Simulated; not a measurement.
## Single-point calculation, with input and output: WS$_{2}$

The run: single-point calculation of WS$_{2}$ (P6₃/mmc, 6 atoms in the cell). Method and program: DFT, LDA, all-electron LAPW, scalar-relativistic; levels at fixed fractional wave vectors of a strained or displaced cell, no spin polarisation.

The structure derives from an entry of the Crystallography Open Database. It belongs to a series of runs on one base structure; here: film at in-plane strain -0.005.

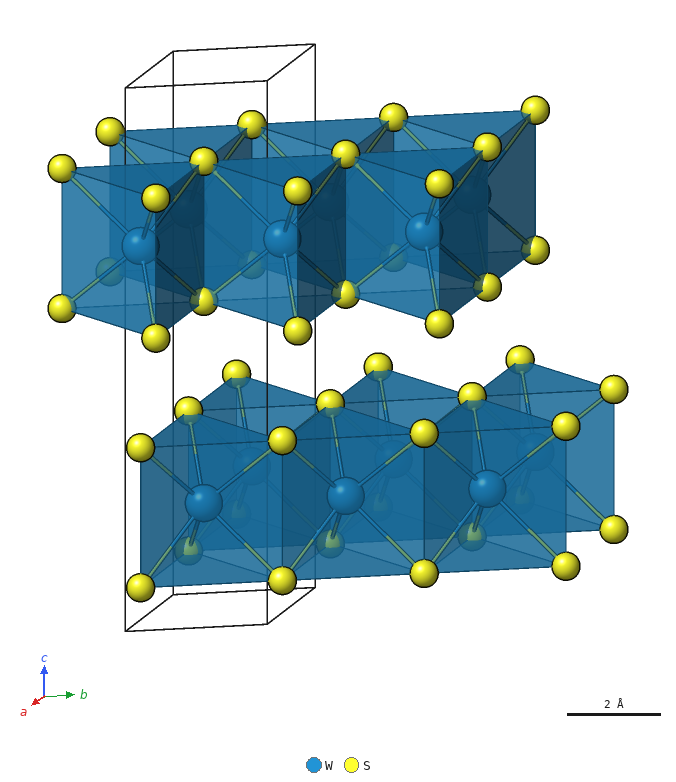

**Figure 1.** The input geometry (polyhedral view of the cell of the calculation, repeated 2 × 3 × 1, seen slightly off an axis; polyhedra are completed across the faces of the cell).

**Summary**

- outcome: converged
- space group (tolerance 0.01 Å): P6₃/mmc (194)
- electrons in bands (core shells apart): 144
- free energy: −921221.2955 eV
- Fermi energy: 14.854 eV
- gap on the k-point mesh: 0.86 eV
- pressure: 1.09 GPa
- largest force (length of the vector): under 0.001 eV/Å
- hardware: 1 thread of Intel Xeon (Sapphire Rapids), 64 GiB of memory available, shared host
- wall time: 46 s
- peak memory: 0.59 GiB

Spin–orbit coupling is left out, which matters for W.

**Input file**
```yaml
crystal:
  lattice:
    - [3.11118929, 0.0, 0.0]
    - [-1.555594645, 2.69436896112, 0.0]
    - [0.0, 0.0, 12.17683137615]
  atoms:
    - { symbol: W, position: [0.333333333333, 0.666666666667, 0.25] }
    - { symbol: W, position: [0.666666666667, 0.333333333333, 0.75] }
    - { symbol: S, position: [0.333333333333, 0.666666666667, 0.621232874574] }
    - { symbol: S, position: [0.666666666667, 0.333333333333, 0.121232874574] }
    - { symbol: S, position: [0.333333333333, 0.666666666667, 0.878767125426] }
    - { symbol: S, position: [0.666666666667, 0.333333333333, 0.378767125426] }
kpoints:
  mp_grid: { grid: [6, 6, 2] }
scf:
  occupations: { method: fixed }
  convergence: { dr2_threshold: 1.0e-10 }
hamiltonian:
  xc: lda
  pseudopotentials: { kind: all_electron, lapw: { basis_error: 0.0005 } }
output:
  forces: true
  stress: true
  eigenstates:
    kpoints:
      - [0.0, 0.0, 0.0]
      - [-0.352309318, 0.176154658, -1.0e-09]
      - [-0.17615466, -0.176154658, -1.0e-09]
      - [-0.17615466, 0.352309318, -1.0e-09]
      - [0.0, 0.0, -0.5]
      - [-0.5, 0.0, 0.0]
      - [-0.5, 0.5, 0.0]
      - [0.0, -0.5, 0.0]
      - [-0.5, 0.0, -0.5]
      - [-0.5, 0.5, -0.5]
      - [0.0, -0.5, -0.5]
  eigenvalues: true
```

Launch command:
```bash
dft run input.yaml --threads 1 --pin off --max-ram 3072MiB --backend cpu --events-out ev --progress --plain --runs-dir out
```

**Log**
```
LAPW: plane waves up to 9.134 Å⁻¹, error target 5.0e-4 eV per atom; small_component_spin mean_spin; S in spheres of 1.029 Å, 14 of its electrons in bands, Dirac shells []; W in spheres of 1.356 Å, 44 of its electrons in bands, Dirac shells [] (how accurate: hamiltonian.pseudopotentials.lapw.basis_error, Limitations)
Engine: dft, x86_64-unknown-linux-gnu
Pseudopotentials: kind: all_electron
Pseudopotential: W, LAPW, valence charge 44, lapw/all_electron/scalar/gaussian/W, Koelling and Harmon's equation, gaussian nucleus
Pseudopotential: S, LAPW, valence charge 14, lapw/all_electron/scalar/gaussian/S, Koelling and Harmon's equation, gaussian nucleus
Functional definition: SPW92
  exchange = slater_x
  correlation = pw_c
davidson cushion auto → on  (no smearing: the cushion is to keep the highest requested band from converging to the state above it; pin scf.eigensolver.cushion to override)
Crystal: 6 atoms, lattice volume = 102.075 Å³
Basis set: ecut = 317.84445754659106 eV, 1337 PW (Γ), exchange–correlation at level 2
Bands: 87, of which v1, the nominal top of the filled ones, is band 72 counted from 1 (71 counted from 0)
Symmetry: 24 space group operations
Space group: P63/mmc (ITA 194), of the structure as read, at distance tolerance 4.7e-5 Å
k-points: 14 of 72
Non-local potential: W, projectors of the file, none
Non-local potential: S, projectors of the file, none
Initial density: superposition of atomic densities (chi_scale 0.1, normalization cell, long waves kept (reshape's long-wave potential 0.08 eV rms))
Initial wavefunctions: plane waves of lowest kinetic energy (no species holds an atomic orbital)
Functional: x = slater, c = lda
iter 1 solved again at ethr=1.29e-3 eV; its pass at ethr=1.00e-1 eV (dr2=1.85e0 eV) is discarded
SCF iter   1: F=—  HF=-921222.164852 eV  |F-HF|=—  |Δ(HF+E_count)|=         —  Δρ=3.82e-2  dr2=1.86e0  ethr=1.29e-3  ⟨swp⟩=2.0  Hψ=7851  notcnv=0
preconditioner: auto → Resta (q_TF=auto, 2.889 Å⁻¹)  ε∞=3.0  [insulator: Δε(μ)=0.856 eV  Ē_g=20.923 eV  n_scr=52 (ndim 8)  ℏωp=29.4 eV  f_vac=0.110  ε∞_Penn≈3.0]
SCF iter   2: F=—  HF=-921221.496550 eV  |F-HF|=—  |Δ(HF+E_count)|=   6.68e-1  Δρ=1.80e-2  dr2=8.06e-1  ethr=1.29e-3  ⟨swp⟩=3.0  Hψ=3648  notcnv=0
SCF iter   3: F=—  HF=-921221.362594 eV  |F-HF|=—  |Δ(HF+E_count)|=   1.34e-1  Δρ=1.24e-2  dr2=1.95e-1  ethr=5.60e-4  ⟨swp⟩=3.0  Hψ=3691  notcnv=0
iter 4 solved again at ethr=1.06e-5 eV; its pass at ethr=1.35e-4 eV (dr2=1.53e-2 eV) is discarded
SCF iter   4: F=—  HF=-921221.297302 eV  |F-HF|=—  |Δ(HF+E_count)|=   6.53e-2  Δρ=3.75e-3  dr2=1.53e-2  ethr=1.06e-5  ⟨swp⟩=2.0  Hψ=6332  notcnv=0
SCF iter   5: F=—  HF=-921221.295677 eV  |F-HF|=—  |Δ(HF+E_count)|=         —  Δρ=6.23e-4  dr2=4.81e-4  ethr=1.06e-5  ⟨swp⟩=2.8  Hψ=3660  notcnv=0
the basis was enlarged: its passes take 734.1 KiB over the memory plan, 1 of 1 planned eigensolver slots
SCF iter   6: F=—  HF=-921221.295544 eV  |F-HF|=—  |Δ(HF+E_count)|=   1.33e-4  Δρ=2.54e-4  dr2=7.85e-5  ethr=3.34e-7  ⟨swp⟩=3.0  Hψ=3710  notcnv=0
SCF iter   7: F=—  HF=-921221.295461 eV  |F-HF|=—  |Δ(HF+E_count)|=   8.33e-5  Δρ=9.07e-5  dr2=1.08e-5  ethr=5.45e-8  ⟨swp⟩=3.0  Hψ=3685  notcnv=0
SCF iter   8: F=—  HF=-921221.295463 eV  |F-HF|=—  |Δ(HF+E_count)|=   2.70e-6  Δρ=2.68e-5  dr2=8.47e-7  ethr=7.53e-9  ⟨swp⟩=3.0  Hψ=3776  notcnv=0
SCF iter   9: F=—  HF=-921221.295464 eV  |F-HF|=—  |Δ(HF+E_count)|=   3.50e-7  Δρ=7.99e-6  dr2=1.48e-7  ethr=5.88e-10  ⟨swp⟩=3.0  Hψ=3835  notcnv=0
SCF iter  10: F=—  HF=-921221.295464 eV  |F-HF|=—  |Δ(HF+E_count)|=   1.39e-8  Δρ=2.24e-6  dr2=1.41e-8  ethr=1.03e-10  ⟨swp⟩=3.0  Hψ=3774  notcnv=0
SCF iter  11: F=—  HF=-921221.295464 eV  |F-HF|=—  |Δ(HF+E_count)|=   1.51e-9  Δρ=6.24e-7  dr2=8.34e-10  ethr=2.34e-11 (applied; sched 9.81e-12)  ⟨swp⟩=2.1  Hψ=3643  notcnv=0
SCF iter  12: F=-921221.295464 eV  HF=-921221.295464 eV  |F-HF|=6.98e-10  |Δ(HF+E_count)|=   1.05e-9  Δρ=1.09e-7  dr2=2.01e-11  ethr=2.32e-11 (applied; sched 1.00e-12)  ⟨swp⟩=2.0  Hψ=3640  notcnv=0
SCF 1 converged in 12 iterations: F = -921221.295464 eV  dr2 = 2.01e-11
```

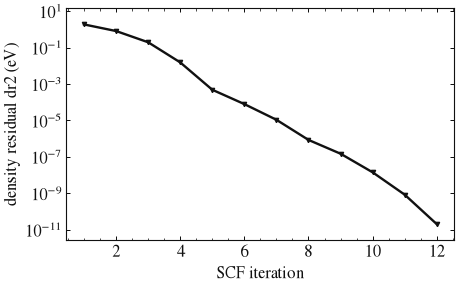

**Figure 2.** Convergence of the self-consistent field: density residual dr2 against the SCF iteration. The residual falls at every step.

```
NSCF: frozen V_eff on 11 k-points
SCF converged after 12 iterations
Free energy (F): -921221.295464 eV
Harris-Foulkes:  -921221.295464 eV  (|F-HF|=6.98e-10)
Internal energy: -921221.295464 eV  (E = F + TS)
E sigma→0 (E₀):  -921221.295464 eV
Fermi energy:    14.854185 eV
--- Per-component energies (eV) ---
  E_band       = -14577.751634
  E_kinetic    = 1026415.889451
  E_xc         = -19815.487743
  E_electrostatic = -1927821.697172  (all electrons and nuclei)
  E_smearing   = -0.000000  (= −TS)
  E_closure    = 0.000000  (closes the sum)
  E_atoms      = -921171.767302  (free atoms, spherical and without spin; not in F)
  Σ components = -921221.295464   (vs F -921221.295464, Δ=0.00e0)
  Basis errors (estimates in eV, not in F): energy 2.2e-4 per atom: plane waves 2.0e-4 (1.1e-4 summed), levels above the bands 0.0e0, relativity 6.7e-9, radial functions 2.2e-5, core shells 3.6e-8; eigenvalues (radial functions only) 7.3e-7; not estimated: angular momenta, meshes, grids; target (lapw.basis_error) 5.0e-4; muffin-tin radii S 1.029 Å, W 1.356 Å
--- Forces (eV/Å), atoms counted from 1 ---
  atom   1  W      0.00000000     0.00000000     0.00000000
  atom   2  W     -0.00000000    -0.00000000     0.00000000
  atom   3  S      0.00000000     0.00000000     0.00034828
  atom   4  S     -0.00000000    -0.00000000     0.00034828
  atom   5  S      0.00000000     0.00000000    -0.00034828
  atom   6  S      0.00000000    -0.00000000    -0.00034828
  max |Σ_I F_I| component: 1.04e-17 eV/Å
--- Stress (GPa, compression-positive) ---
        1.636483      -0.000000       0.000000
        0.000000       1.636483       0.000000
        0.000000       0.000000       0.005477
  P = ⅓ Tr σ = 1.0928 GPa (10.928 kbar)
--- Band table (eV; the first three rows and the last of 14) ---
  k-point 0: bands = ["-402.6640", "-402.6640", "-402.6586", "-402.6586", "-402.6586", "-402.6586", "-218.2688", "-218.2688", "-218.2688", "-218.2688", "-218.2564", "-218.2564", "-218.2564", "-218.2564", "-218.2508", "-218.2508", "-190.1518", "-190.1518", "-190.1518", "-190.1518", "-135.8616", "-135.8616", "-135.8616", "-135.8616", "-135.8616", "-135.8616", "-135.8616", "-135.8616", "-135.8219", "-135.8219", "-135.8219", "-135.8219", "-59.5908", "-59.5908", "-23.9408", "-23.9407", "-23.6976", "-23.6976", "-23.6976", "-23.6976", "-13.8762", "-13.8762", "-13.8762", "-13.8762", "-13.8668", "-13.8668", "-13.8557", "-13.8557", "-13.8557", "-13.8557", "-13.8547", "-13.8547", "-13.8439", "-13.8439", "-0.9449", "-0.6719", "0.6446", "1.1694", "6.9537", "8.1416", "10.7760", "11.3515", "11.3515", "11.3662", "11.3662", "12.6454", "12.6454", "12.7051", "12.7051", "13.3990", "13.4140", "14.8542", "17.2536", "17.2536", "17.2645", "17.2645", "17.3132", "17.3132", "17.5317", "17.5317", "19.7913", "19.9752", "22.7040", "23.2438", "23.4498", "24.5524", "24.5524"]
  k-point 1: bands = ["-402.6640", "-402.6640", "-402.6586", "-402.6586", "-402.6586", "-402.6586", "-218.2688", "-218.2688", "-218.2688", "-218.2688", "-218.2564", "-218.2564", "-218.2564", "-218.2564", "-218.2508", "-218.2508", "-190.1518", "-190.1518", "-190.1518", "-190.1518", "-135.8616", "-135.8616", "-135.8616", "-135.8616", "-135.8616", "-135.8616", "-135.8616", "-135.8616", "-135.8219", "-135.8219", "-135.8219", "-135.8219", "-59.5908", "-59.5908", "-23.9407", "-23.9407", "-23.6976", "-23.6976", "-23.6976", "-23.6976", "-13.8762", "-13.8762", "-13.8762", "-13.8762", "-13.8668", "-13.8668", "-13.8557", "-13.8557", "-13.8557", "-13.8557", "-13.8547", "-13.8547", "-13.8439", "-13.8439", "-0.8257", "-0.8257", "0.9184", "0.9184", "7.4626", "7.4626", "11.3587", "11.3587", "11.3587", "11.3587", "11.8041", "11.8041", "12.6752", "12.6752", "12.6752", "12.6752", "14.5107", "14.5107", "17.2444", "17.2444", "17.2444", "17.2444", "17.4362", "17.4362", "17.4362", "17.4362", "19.8848", "19.8848", "22.9525", "22.9525", "24.0447", "24.0447", "24.7846"]
  k-point 2: bands = ["-402.6640", "-402.6640", "-402.6586", "-402.6586", "-402.6586", "-402.6586", "-218.2688", "-218.2688", "-218.2688", "-218.2688", "-218.2564", "-218.2564", "-218.2564", "-218.2564", "-218.2508", "-218.2508", "-190.1518", "-190.1518", "-190.1518", "-190.1518", "-135.8616", "-135.8616", "-135.8616", "-135.8616", "-135.8616", "-135.8616", "-135.8616", "-135.8616", "-135.8219", "-135.8219", "-135.8219", "-135.8219", "-59.5849", "-59.5849", "-23.9205", "-23.9205", "-23.8074", "-23.8074", "-23.7229", "-23.7229", "-13.8766", "-13.8766", "-13.8746", "-13.8746", "-13.8634", "-13.8634", "-13.8578", "-13.8578", "-13.8564", "-13.8564", "-13.8531", "-13.8531", "-13.8477", "-13.8477", "-0.4567", "-0.1846", "0.8569", "1.3196", "7.5119", "8.6805", "10.1940", "10.2907", "10.3618", "11.3101", "11.8100", "11.8523", "11.9833", "12.0597", "12.5354", "13.4392", "13.4666", "13.9749", "16.4163", "16.9205", "17.0708", "17.1404", "17.1997", "17.3987", "17.9242", "18.0824", "21.4457", "21.7428", "23.1473", "23.4715", "23.6060", "24.2472", "24.6317"]
  k-point 13: bands = ["-402.6640", "-402.6640", "-402.6586", "-402.6586", "-402.6586", "-402.6586", "-218.2688", "-218.2688", "-218.2688", "-218.2688", "-218.2564", "-218.2564", "-218.2564", "-218.2564", "-218.2508", "-218.2508", "-190.1518", "-190.1518", "-190.1518", "-190.1518", "-135.8616", "-135.8616", "-135.8616", "-135.8616", "-135.8616", "-135.8616", "-135.8616", "-135.8616", "-135.8219", "-135.8219", "-135.8219", "-135.8219", "-59.5643", "-59.5643", "-24.0174", "-24.0174", "-23.9757", "-23.9757", "-23.8492", "-23.8492", "-13.8749", "-13.8749", "-13.8719", "-13.8719", "-13.8617", "-13.8617", "-13.8615", "-13.8615", "-13.8612", "-13.8612", "-13.8516", "-13.8516", "-13.8479", "-13.8479", "1.9552", "1.9552", "1.9562", "1.9562", "8.1243", "8.1243", "8.5922", "8.5922", "9.5292", "9.5292", "10.0214", "10.0214", "11.0525", "11.0525", "11.6896", "11.6896", "14.1599", "14.1599", "16.2569", "16.2569", "17.3045", "17.3045", "18.3600", "18.3600", "19.8132", "19.8132", "21.3928", "21.3928", "21.5909", "21.5909", "23.5912", "23.5912", "25.7085"]
```
